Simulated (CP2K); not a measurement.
**VRu: 6 runs along one coordinate**

System: VRu (2 atoms in the cell).
Method: Kohn-Sham DFT of a periodic cell, PBEsol, GTH-PBE with UZH-TZVP basis, spin-polarised (CP2K 2026.2).

The 6 runs differ only in the geometry, by an even scaling of the cell at fixed fractional positions. The structure derives from an entry of the Crystallography Open Database.

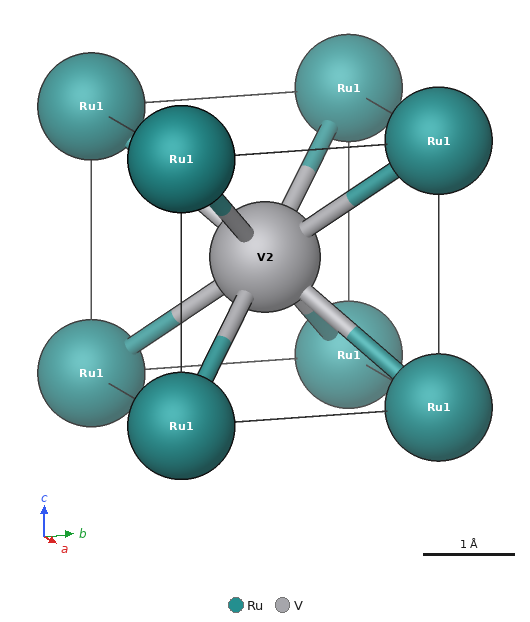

Figure 1. The structure of run 4 (ball-and-stick view of the cell of the calculation, seen slightly off an axis; atoms are numbered from 1 in the order of the input).

**Input of run 4**
```
&GLOBAL
  PROJECT vru_eos
  RUN_TYPE ENERGY_FORCE
  PRINT_LEVEL LOW
&END GLOBAL
&FORCE_EVAL
  METHOD QS
  STRESS_TENSOR ANALYTICAL
  &DFT
    BASIS_SET_FILE_NAME BASIS_MOLOPT_UZH
    POTENTIAL_FILE_NAME POTENTIAL_UZH
    UKS T
    MULTIPLICITY 4
    WFN_RESTART_FILE_NAME previous-RESTART.kp
    &MGRID
      CUTOFF 450
      REL_CUTOFF 60
      NGRIDS 4
    &END MGRID
    &QS
      METHOD GPW
      EPS_DEFAULT 1.0E-10
    &END QS
    &KPOINTS
      SCHEME MONKHORST-PACK 9 9 9
      GAMMA_CENTERED T
      SYMMETRY T
      SYMMETRY_BACKEND SPGLIB
    &END KPOINTS
    &SCF
      SCF_GUESS RESTART
      EPS_SCF 1.0E-6
      MAX_SCF 150
      ADDED_MOS 16 19
      CHOLESKY OFF
      EPS_EIGVAL 1.0E-7
      &DIAGONALIZATION ON
        ALGORITHM STANDARD
      &END DIAGONALIZATION
      &MIXING ON
        METHOD PULAY_MIXING
        ALPHA 0.4
        BETA 1.5
        NBUFFER 6
      &END MIXING
      &SMEAR ON
        METHOD FERMI_DIRAC
        ELECTRONIC_TEMPERATURE [K] 580.226
      &END SMEAR
    &END SCF
    &XC
      &XC_FUNCTIONAL
        &PBE
          PARAMETRIZATION PBESOL
        &END PBE
      &END XC_FUNCTIONAL
    &END XC
    &PRINT
      &KPOINTS ON
      &END KPOINTS
      &MULLIKEN ON
      &END MULLIKEN
      &MO ON
        ENERGIES T
        OCCUPATION_NUMBERS T
        &EACH
          QS_SCF 0
        &END EACH
        ADD_LAST NUMERIC
      &END MO
    &END PRINT
  &END DFT
  &SUBSYS
    &CELL
      A 3.0098019016 0.0000000000 0.0000000000
      B 0.0000000000 3.0098019016 0.0000000000
      C 0.0000000000 0.0000000000 3.0098019016
      PERIODIC XYZ
    &END CELL
    &COORD
      Ru  0.0000000000 0.0000000000 0.0000000000
      V   1.5049009508 1.5049009508 1.5049009508
    &END COORD
    &KIND Ru
      BASIS_SET TZVP-MOLOPT-PBE-GTH-q16
      POTENTIAL GTH-PBE-q16
      MAGNETIZATION 1.0
    &END KIND
    &KIND V
      BASIS_SET TZVP-MOLOPT-PBE-GTH-q13
      POTENTIAL GTH-PBE-q13
      MAGNETIZATION 2.0
    &END KIND
    &PRINT
      &ATOMIC_COORDINATES ON
      &END ATOMIC_COORDINATES
      &CELL ON
      &END CELL
    &END PRINT
  &END SUBSYS
  &PRINT
    &FORCES ON
    &END FORCES
    &STRESS_TENSOR ON
    &END STRESS_TENSOR
  &END PRINT
&END FORCE_EVAL
```

Command:
```bash
OMP_NUM_THREADS=1 cp2k.psmp -i vru_eos.inp -o vru_eos.out
```

Lattice vectors (Å) and fractional positions of run 4:
```
   3.009802    0.000000    0.000000
   0.000000    3.009802    0.000000
   0.000000    0.000000    3.009802
Ru  0.000000  0.000000  0.000000
V   0.500000  0.500000  0.500000
```

Run 5 differs from it as follows:
```diff
-      A 3.0098019016 0.0000000000 0.0000000000
-      B 0.0000000000 3.0098019016 0.0000000000
-      C 0.0000000000 0.0000000000 3.0098019016
+      A 3.0293466174 0.0000000000 0.0000000000
+      B 0.0000000000 3.0293466174 0.0000000000
+      C 0.0000000000 0.0000000000 3.0293466174
-      V   1.5049009508 1.5049009508 1.5049009508
+      V   1.5146733087 1.5146733087 1.5146733087
```

**Results, with one run withheld**

| run | volume per atom (Å³) | free energy per atom, from the lowest run given (meV) | pressure (GPa) |
| --- | --- | --- | --- |
| 1 | 12.564 | 31.32 | 16.01 |
| 2 | 12.831 | 10.34 | 9.27 |
| 3 | 13.098 | 0.00 | 3.24 |
| 4 | 13.633 | 6.65 | −6.86 |
| 5 | 13.900 | ? | ? |
| 6 | 14.167 | 43.75 | −15.08 |

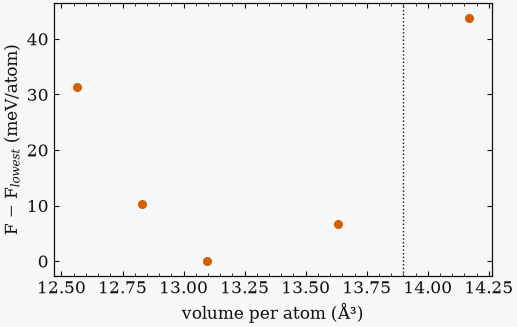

Figure 2. Free energy per atom of the runs given; the dotted line marks run 5.

What should run 5 give?

A cubic polynomial in V^(−2/3) (the Birch–Murnaghan form), fitted to the 5 runs given, misses them by at most 0.02 meV per atom. With x = V^(−2/3) − 0.17870 Å⁻², it reads F = −1.613 + 277.79 x + 7.7025e+05 x² + 1.1054e+06 x³ (meV per atom). At run 5 it gives 21.81 meV per atom, and the run itself gives 21.77. The slope of the fit gives a pressure −dF/dV of −11.20 GPa there, and the run prints −11.19 GPa. The fit has its minimum at 13.258 Å³ per atom, where V d²F/dV² gives 263 GPa: the bulk modulus at this level, since symmetry fixes the shape and the positions.

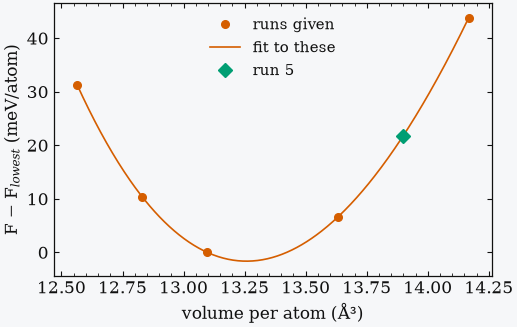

Figure 3. The fit and the withheld run.

**Some lines of the output (run 5)**
```
[...]
 CELL| Volume [angstrom^3]:                                            27.800135
 CELL_REF| Volume [angstrom^3]:                                        27.800135
                        Smear method:                                FERMI_DIRAC
  Step     Update method      Time    Convergence         Total energy    Change
  Fermi energy:                                                 0.58717731575786
  Total energy:                                              -165.31367745333350
  Total energy (extrapolated to T->0):                       -165.31325828199087
 MO| E(Fermi):            0.587177 a.u.         15.977907 eV
 MO| Band gap:            0.000975 a.u.          0.026534 eV
 MO| Band gap:            0.038702 a.u.          1.053146 eV
 MO| Band gap:            0.033588 a.u.          0.913982 eV
```

Run times: 6 timed runs behind this (PBEsol single point; inputs of 2 atoms) took 4.2 to 6.2 min of wall time each (median 5.3 min), on one thread of Intel Xeon Platinum 8559C (Emerald Rapids). The hosts were shared with other jobs, which can slow a run.
